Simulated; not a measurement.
# CsPbCl₃: electron bands by PBEsol and PBE

CsPbCl₃ in the cubic space group Pm3̄m, a = 5.605 Å. The same cell and path were run with PBEsol and PBE. Each set has its zero at its own valence-band top.

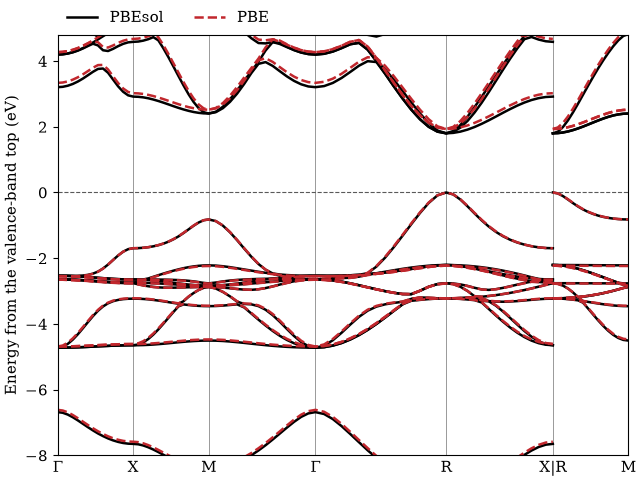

| functional | gap on the path (eV) | smallest vertical gap (eV) | valence top | conduction bottom |
| --- | --- | --- | --- | --- |
| PBEsol | 1.80 | 1.80 | R | R |
| PBE | 1.93 | 1.93 | R | R |

PBE gives the widest gap on this path, 1.93 eV, and PBEsol the narrowest, 1.80 eV: 0.13 eV apart. Both band edges stay at the same points. Spin–orbit coupling is left out; with Pb in the crystal it would split and shift some of these bands, gaps included.

Values given without a source come from calculations.

Wall times of the underlying runs (SCF, bands and DOS, CsPbCl3, 5 atoms, k-mesh 6×6×6, cutoff 420 eV, dense mesh 8×8×8), all on 4 threads of Intel Xeon Platinum 8375C at 2.90GHz (Ice Lake), shared host:

| level | wall time |
| --- | --- |
| PBE | 10 s |
| PBEsol | 9.4 s |
